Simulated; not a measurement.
# CH2ClNSSi: a spread of methods and bases, part 2 of 2

Gaussian basis; the settings change from run to run. The steps go on from the part before.

**7. LC-wPBE/cc-pVDZ**

This run has charge +1, multiplicity 2.

in.yaml

```yaml
crystal:
  periodic: [false, false, false]
  atoms:
    - {symbol: S, position_ang: [-1.851986, 0.115539, 0.930609]}
    - {symbol: Si, position_ang: [0.059711, -0.213005, 0.123148]}
    - {symbol: Cl, position_ang: [0.946086, -1.839559, 0.956201]}
    - {symbol: C, position_ang: [0.946361, 1.012523, -0.765370]}
    - {symbol: N, position_ang: [0.422377, 0.140151, -1.561220]}
    - {symbol: H, position_ang: [-2.010697, -1.167833, 1.297753]}
    - {symbol: H, position_ang: [1.549248, 1.884084, -1.026921]}
basis:
  gaussian: {orbitals: cc-pVDZ}
total_charge: 1
magnetization: {spin_polarized: true, initial_magnetization: 1}
hamiltonian: {xc: {name: LC-wPBE}}
output: {forces: true}
```

The run is started by

```bash
> dft run in.yaml --threads 2 --pin off --events-out ev --progress --plain --max-ram 4352MiB
```

The program printed (excerpt; [...] marks lines left out):

```text
Functional definition: LC-wPBE
  name "LC-wPBE"
  cite "Vydrov & Scuseria, J. Chem. Phys. 125, 234109 (2006) doi:10.1063/1.2409292"
  cite "Heyd & Scuseria, J. Chem. Phys. 120, 7274 (2004) doi:10.1063/1.1668634"
  cite "Ernzerhof & Perdew, J. Chem. Phys. 109, 3313 (1998) doi:10.1063/1.476928"
  cite "Perdew, Burke & Ernzerhof, Phys. Rev. Lett. 77, 3865 (1996) doi:10.1103/PhysRevLett.77.3865"
  parent pbe
[...]
1247 factors; their error is unknown
334 factors; integrals over basis functions are off by at most 2.0e-5 eV
[...]
mean field -33775.57654420 eV, -1241.2295440912 hartree, gradient 4.7e-5 eV, S^2 0.758287; 0 other end points of the search recorded, 0 dependent functions left out
[...]
reference -33775.57654420 eV, -1241.2295440914 hartree; 31, 30 occupied and 61, 62 virtual orbitals, 1247 factors
Total energy: -33775.57654420 eV, -1241.2295440914 hartree
Atom 0 at    -1.851986     0.115539     0.930609 Å, force     0.731565     0.436285    -0.673434 eV/Å
Atom 1 at     0.059711    -0.213005     0.123148 Å, force    -2.772010    -3.629585     3.959571 eV/Å
Atom 2 at     0.946086    -1.839559     0.956201 Å, force    -0.100257     0.785892    -0.523231 eV/Å
Atom 3 at     0.946361     1.012523    -0.765370 Å, force     0.064038    -0.451380    -4.671500 eV/Å
Atom 4 at     0.422377     0.140151    -1.561220 Å, force     1.639355     2.623112     1.254734 eV/Å
Atom 5 at    -2.010697    -1.167833     1.297753 Å, force     0.128599    -0.230555     0.175738 eV/Å
Atom 6 at     1.549248     1.884084    -1.026921 Å, force     0.308711     0.466231     0.478123 eV/Å
Dipole moment:     0.262862     0.599868    -0.299008 e Å
```

Run time: 4.7 s. Hardware: 2 threads of Arm Neoverse V1, shared host.

Largest force 6.045 eV/Å, ⟨S²⟩ 0.758.

**8. B97M-V/aug-cc-pVDZ**

This run has multiplicity 3, restricted open-shell orbitals, density fitting with cc-pVTZ-jkfit, a point charge of -1.00 e beside it.

Changes to in.yaml since step 7:

```diff
@@ -11,6 +11,5 @@
 basis:
-  gaussian: {orbitals: cc-pVDZ}
-total_charge: 1
-magnetization: {spin_polarized: true, initial_magnetization: 1}
-hamiltonian: {xc: {name: LC-wPBE}}
+  gaussian: {orbitals: aug-cc-pVDZ, fitting: {mean_field: cc-pVTZ-jkfit}, point_charges: [{charge: -1.00, position_ang: [5.068, 0.357, -0.428]}]}
+magnetization: {spin_polarized: false, initial_magnetization: 2}
+hamiltonian: {xc: {name: B97M-V}}
 output: {forces: true}
```

The command is unchanged.

The program printed (excerpt; [...] marks lines left out):

```text
Functional definition: B97M-V
  name "B97M-V"
  cite "Mardirossian & Head-Gordon, J. Chem. Phys. 142, 074111 (2015) doi:10.1063/1.4907719"
  cite "Becke, J. Chem. Phys. 107, 8554 (1997) doi:10.1063/1.475007"
  cite "Vydrov & Van Voorhis, J. Chem. Phys. 133, 244103 (2010) doi:10.1063/1.3521275"
  # Of w^i u^j: cxij and so on, Table III.
[...]
  gx(w, u) = cx00 + cx01*u + cx02*u^2 + (cx10 + cx11*u)*w
  gss(w, u) = css00 + css02*u^2 + css10*w + (css32*w^3 + css42*w^4)*u^2
  gos(w, u) = cos00 + cos01*u + cos03*u^3 + cos10*w + cos32*w^3*u^2
[...]
      + integral(e_c_pw_mod_opposite_spin*gos(b97_w_opposite, b97_u_opposite)) + vv10(b, c)
581 factors; integrals over basis functions are off by at most 2.7e-1 eV
[...]
mean field -33785.20304551 eV, -1241.5833114894 hartree, gradient 9.5e-6 eV, S^2 2.000000; 7 other end points of the search recorded, 0 dependent functions left out
[...]
reference -33785.20316385 eV, -1241.5833158383 hartree; 32, 30 occupied and 113, 115 virtual orbitals, 581 factors
Total energy: -33785.20316385 eV, -1241.5833158383 hartree
Atom 0 at    -1.851986     0.115539     0.930609 Å, force     0.034740     0.585913    -0.138236 eV/Å
Atom 1 at     0.059711    -0.213005     0.123148 Å, force    -0.421073    -0.588125     0.656762 eV/Å
Atom 2 at     0.946086    -1.839559     0.956201 Å, force     0.064781    -0.493640     0.175628 eV/Å
Atom 3 at     0.946361     1.012523    -0.765370 Å, force     1.670116     3.578864    -0.202206 eV/Å
Atom 4 at     0.422377     0.140151    -1.561220 Å, force    -1.318617    -2.490863    -1.688885 eV/Å
Atom 5 at    -2.010697    -1.167833     1.297753 Å, force    -0.091538    -0.512522     0.237903 eV/Å
Atom 6 at     1.549248     1.884084    -1.026921 Å, force     0.131860    -0.124042     0.949209 eV/Å
Dipole moment:     0.326520     0.009842     0.191450 e Å
```

It took 56 s on 2 threads of Arm Neoverse V1, shared host; peak memory 0.47 GiB.

Largest force 3.955 eV/Å, dipole 1.82 D.

**9. MP2/def2-mTZVP**

Options: charge +1, multiplicity 2, atoms shaken by 0.15 Å, relativity set to none, high accuracy.

in.yaml

```yaml
crystal:
  periodic: [false, false, false]
  atoms:
    - {symbol: S, position_ang: [-1.848764, 0.028863, 0.932442]}
    - {symbol: Si, position_ang: [-0.141440, -0.058940, -0.023528]}
    - {symbol: Cl, position_ang: [0.786443, -2.058111, 1.288523]}
    - {symbol: C, position_ang: [0.660032, 1.065153, -0.552419]}
    - {symbol: N, position_ang: [0.293735, 0.143023, -1.864470]}
    - {symbol: H, position_ang: [-2.126409, -1.148435, 1.387133]}
    - {symbol: H, position_ang: [1.704740, 1.937041, -0.937550]}
basis:
  gaussian: {orbitals: def2-mTZVP}
total_charge: 1
magnetization: {spin_polarized: true, initial_magnetization: 1}
hamiltonian: {xc: {name: HF}, pseudopotentials: {relativity: none}}
correlation: {method: mp2}
accuracy: high
output: {forces: true}
```

Same command.

The program printed (excerpt; [...] marks lines left out):

```text
Functional definition: HF
  name "HF"
  cite "Fock, Z. Phys. 61, 126 (1930) doi:10.1007/BF01340294"
  parent pbe
[...]
2130 factors; integrals over basis functions are off by at most 1.2e-8 eV
[...]
mean field -33712.75525155 eV, -1238.9209041684 hartree, gradient 2.9e-8 eV, S^2 1.741968; 10 other end points of the search recorded, 0 dependent functions left out
17 core orbitals not correlated: weight in the atoms' cores, before any rotation towards them, 1.000 or more for the frozen orbitals, at most 0.000 for the correlated occupied ones
reference -33712.75525155 eV, -1238.9209041684 hartree; 14, 13 occupied and 79, 80 virtual orbitals, 2130 factors
second order -15.56122068 eV of doubles, -0.00000000 eV of singles
[...]
Total energy: -33728.31647223 eV, -1239.4927684806 hartree
Atom 0 at    -1.848764     0.028863     0.932442 Å, force    -2.393928     2.852399    -0.181692 eV/Å
Atom 1 at    -0.141440    -0.058940    -0.023528 Å, force    -5.832567   -16.851733     9.733335 eV/Å
Atom 2 at     0.786443    -2.058111     1.288523 Å, force    -1.278978     3.803840    -3.065181 eV/Å
Atom 3 at     0.660032     1.065153    -0.552419 Å, force    11.784751    11.758903   -13.027832 eV/Å
Atom 4 at     0.293735     0.143023    -1.864470 Å, force     1.281407     3.340326     4.464679 eV/Å
Atom 5 at    -2.126409    -1.148435     1.387133 Å, force     0.227379    -1.973193     0.411580 eV/Å
Atom 6 at     1.704740     1.937041    -0.937550 Å, force    -3.788063    -2.930542     1.665111 eV/Å
Dipole moment:    -0.087961     1.267422    -0.744777 e Å
```

It took 43 s on 2 threads of Arm Neoverse V1, shared host; peak memory 0.79 GiB.

Largest force 21.139 eV/Å, ⟨S²⟩ 1.742. The spin excess of 0.99 shows a contaminated determinant.

**10. SPW92/pcseg-2**

Set apart from the defaults: a point charge of 2.00 e beside it.

in.yaml

```yaml
crystal:
  periodic: [false, false, false]
  atoms:
    - {symbol: S, position_ang: [-1.851986, 0.115539, 0.930609]}
    - {symbol: Si, position_ang: [0.059711, -0.213005, 0.123148]}
    - {symbol: Cl, position_ang: [0.946086, -1.839559, 0.956201]}
    - {symbol: C, position_ang: [0.946361, 1.012523, -0.765370]}
    - {symbol: N, position_ang: [0.422377, 0.140151, -1.561220]}
    - {symbol: H, position_ang: [-2.010697, -1.167833, 1.297753]}
    - {symbol: H, position_ang: [1.549248, 1.884084, -1.026921]}
basis:
  gaussian: {orbitals: pcseg-2, point_charges: [{charge: 2.00, position_ang: [4.408, 0.978, -0.218]}]}
hamiltonian: {xc: {name: SPW92}}
output: {forces: true}
```

Launched as before.

The program printed (excerpt; [...] marks lines left out):

```text
Functional definition: SPW92
  name "SPW92"
  cite "Dirac, Proc. Camb. Phil. Soc. 26, 376 (1930) doi:10.1017/S0305004100016108"
  cite "Slater, Phys. Rev. 81, 385 (1951) doi:10.1103/PhysRev.81.385"
  cite "Perdew & Wang, Phys. Rev. B 45, 13244 (1992) doi:10.1103/PhysRevB.45.13244"
[...]
1194 factors; their error is unknown
[...]
mean field -33668.37773823 eV, -1237.2900606338 hartree, gradient 2.4e-5 eV, S^2 0.000000; 0 other end points of the search recorded, 0 dependent functions left out
[...]
reference -33668.37778037 eV, -1237.2900621826 hartree; 31, 31 occupied and 159, 159 virtual orbitals, 1194 factors
Total energy: -33668.37778037 eV, -1237.2900621826 hartree
Atom 0 at    -1.851986     0.115539     0.930609 Å, force     0.569749     0.514178    -0.424275 eV/Å
Atom 1 at     0.059711    -0.213005     0.123148 Å, force    -1.588482    -0.630548     1.095038 eV/Å
Atom 2 at     0.946086    -1.839559     0.956201 Å, force     0.327009     0.224570    -0.232370 eV/Å
Atom 3 at     0.946361     1.012523    -0.765370 Å, force     0.879915    -0.484904     0.524018 eV/Å
Atom 4 at     0.422377     0.140151    -1.561220 Å, force     0.327326     0.112919    -0.431602 eV/Å
Atom 5 at    -2.010697    -1.167833     1.297753 Å, force     0.046472    -0.425678     0.092369 eV/Å
Atom 6 at     1.549248     1.884084    -1.026921 Å, force     0.151614     0.851247    -0.528470 eV/Å
Dipole moment:    -0.965097    -0.265742     0.487196 e Å
```

It took 2.3 s on 2 threads of Arm Neoverse V1, shared host.

Largest force 2.030 eV/Å, dipole 5.35 D.

**11. The runs in one table**

```
              level  charge  multiplicity               geometry  functions  energy (eV)   time
 revPBE/aug-pcseg-2      -1             2                 shaken        288   -33788.743   75 s
    RPA/aug-pcseg-2      -1             2                relaxed        288   -33754.745  2 min
 wB97X-V/cc-pVTZ-DK       0             1                 shaken        190   -33878.461  6.5 s
       B97M-V/6-31G       0             1                 scaled         61   -33780.917  5.5 s
r2SCAN50/def2-TZVPD       1             2                relaxed        227   -33783.891   37 s
    LC-wPBE/cc-pVDZ       1             2                relaxed         92   -33775.577  4.7 s
 B97M-V/aug-cc-pVDZ       0             3  relaxed, point charge        145   -33785.203   56 s
     MP2/def2-mTZVP       1             2                 shaken        110   -33728.316   43 s
      SPW92/pcseg-2       0             1  relaxed, point charge        190   -33668.378  2.3 s
```

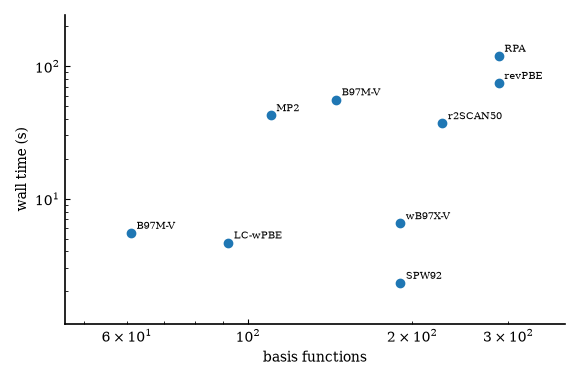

Wall time against the number of basis functions (shared host).

**12. Results**

This closing draws on all 2 parts.

| quantity | value |
| --- | --- |
| runs | 9 |
| quickest | SPW92/pcseg-2, 2.3 s |
| slowest | RPA/aug-pcseg-2, 2 min |

The runs differ in state or geometry as well as level, so their energies can't be set against each other. Run time spans a factor of 52, from SPW92/pcseg-2 to RPA/aug-pcseg-2. The jobs differ in tasks and options as well as level.
